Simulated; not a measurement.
# SiH3 (doublet): trial inputs and their diagnosis at distance H1–H2 along a hydrogen transfer = 1.005 Å

2 inputs are run for SiH3 (doublet) as typed; the log has to tell whether the result can be used and what must change.

The runs use an electronic-structure code, Gaussian basis; the settings change from run to run.

## Step 1: What is computed

The geometry derives from fragments relaxed apart (PBE0/def2-TZVP) and kept rigid, so it is no stationary point. A hydrogen atom is moved between rigid fragments.

4 atoms, charge 0, spin multiplicity 2.

Atoms are counted from 1 here; the program's logs count them from 0.

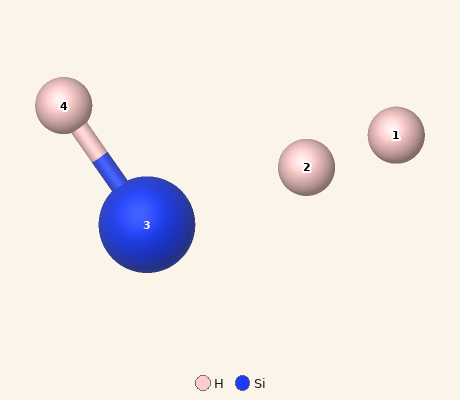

The geometry (hydrogen pink, silicon blue); atoms are numbered from 1 in the order of the file.

Coordinates:

```xyz
4
H3Si
H    -2.6565    0.0479    0.0000
H    -1.6515    0.0479    0.0000
Si    0.1355    0.0479    0.0000
H     0.5319   -1.4316    0.0000
```

## Step 2: Attempt 1

The input, in.yaml:

```yaml
crystal:
  periodic: [false, false, false]
  atoms:
    - {symbol: H, position_ang: [-2.656485, 0.047936, 0.000000]}
    - {symbol: H, position_ang: [-1.651485, 0.047936, 0.000000]}
    - {symbol: Si, position_ang: [0.135515, 0.047936, 0.000000]}
    - {symbol: H, position_ang: [0.531949, -1.431577, 0.000000]}
basis:
  gaussian: {orbitals: "6-31G*"}
magnetization: {spin_polarized: false, initial_magnetization: 1}
correlation: {method: fic_mrcisd_q_relaxed, electrons: valence, active_space: {window: {electrons: 1, orbitals: 2}, states: [{multiplicity: 2, weights: [1, 1, 0.5, 1]}], root: 1}}
```

Started as:

```console
dft run in.yaml --threads 1 --pin off --events-out ev --progress --plain --max-ram 2393MiB
```

Standard output:

```text
Functional definition: HF
  name "HF"
  cite "Fock, Z. Phys. 61, 126 (1930) doi:10.1007/BF01340294"
  parent pbe
  exchange = exact_x
  correlation = 0
426 factors; integrals over basis functions are off by at most 1.1e-7 eV
mean field evaluation 1: about -7903.9858 eV, gradient 8.0e0 eV
mean field evaluation 2: about -7903.9974 eV, gradient 8.0e0 eV
mean field evaluation 4: about -7904.4444 eV, gradient 4.2e-1 eV
mean field evaluation 8: about -7904.4457 eV, gradient 8.9e-5 eV
mean field evaluation 16: about -7904.1713 eV, gradient 3.8e-1 eV
mean field evaluation 32: about -7904.4131 eV, gradient 7.5e-1 eV
mean field -7904.44571131 eV, -290.4830220649 hartree, gradient 8.7e-7 eV, S^2 0.750000; 5 other end points of the search recorded, 0 dependent functions left out
reference -7904.44571131 eV, -290.4830220649 hartree; 9, 8 occupied and 16, 17 virtual orbitals, 426 factors
Error: 4 states are sought, and the space of determinants holds 2 states of this symmetry and spin
```

Wall time 0.48 s (1 thread of Intel Xeon Platinum 8259CL at 2.50GHz, shared host).

**Diagnosis.** The run stopped with an error. It says: «4 states are sought, and the space of determinants holds 2 states of this symmetry and spin». Cure: ask for fewer states or enlarge the space.

## Step 3: Attempt 2

The input, in.yaml:

```yaml
crystal:
  periodic: [false, false, false]
  atoms:
    - {symbol: H, position_ang: [-2.656485, 0.047936, 0.000000]}
    - {symbol: H, position_ang: [-1.651485, 0.047936, 0.000000]}
    - {symbol: Si, position_ang: [0.135515, 0.047936, 0.000000]}
    - {symbol: H, position_ang: [0.531949, -1.431577, 0.000000]}
basis:
  gaussian: {orbitals: "6-31G*"}
magnetization: {spin_polarized: false, initial_magnetization: 1}
correlation: {method: sc_nevpt2, electrons: outside_noble_gas, active_space: {window: {electrons: 1, orbitals: 6}}}
output: {forces: true}
```

Launched as before.

Standard output:

```text
Functional definition: HF
  name "HF"
  cite "Fock, Z. Phys. 61, 126 (1930) doi:10.1007/BF01340294"
  parent pbe
  exchange = exact_x
  correlation = 0
261 factors; integrals over basis functions are off by at most 9.8e-4 eV
mean field evaluation 1: about -7903.9883 eV, gradient 8.0e0 eV
mean field evaluation 2: about -7903.9979 eV, gradient 8.0e0 eV
mean field evaluation 4: about -7904.4442 eV, gradient 4.2e-1 eV
mean field evaluation 8: about -7904.4457 eV, gradient 9.1e-5 eV
mean field evaluation 16: about -7904.1739 eV, gradient 7.4e-3 eV
mean field evaluation 32: about -7904.4438 eV, gradient 2.0e-1 eV
mean field -7904.44569746 eV, -290.4830215560 hartree, gradient 8.0e-6 eV, S^2 0.750000; 5 other end points of the search recorded, 0 dependent functions left out
reference -7904.44569746 eV, -290.4830215560 hartree; 9, 8 occupied and 16, 17 virtual orbitals, 261 factors
state -7904.44569746 eV, -290.4830215560 hartree
state -7904.44569746 eV, -290.4830215560 hartree; corrected -7906.63779212 eV, -290.5635795488 hartree
state -7904.17393751 eV, -290.4730345620 hartree
state -7904.17393751 eV, -290.4730345620 hartree; corrected -7906.39836172 eV, -290.5547806440 hartree
state -7904.44569746 eV, -290.4830215560 hartree; corrected -7906.63779212 eV, -290.5635795488 hartree
WARN: 5 active orbitals are nearly empty or full. The corrections depend on them more than the energy does, and are more stable in an active space without them
the calculation of the forces begins
Error: an active orbital is full or empty, and SC-NEVPT2 has no forces then: leave it out of the active space
```

Run time: 0.75 s. Hardware: 1 thread of Intel Xeon Platinum 8259CL at 2.50GHz, shared host.

What is wrong: The run stopped with an error. It says: «an active orbital is full or empty, and SC-NEVPT2 has no forces then: leave it out of the active space». Cure: drop the forces, or choose an active space whose orbitals are all partly filled.

## Step 4: Summary

```
attempt                          level                ended                                                                                                   cause    time
      1  MRCISD+Q(relaxed)(1,2)/6-31G*  stopped by an error             4 states are sought, and the space of determinants holds 2 states of this symmetry and spin  0.48 s
      2             NEVPT2(1,6)/6-31G*  stopped by an error  an active orbital is full or empty, and SC-NEVPT2 has no forces then: leave it out of the active space  0.75 s
```

2 stopped by an error.
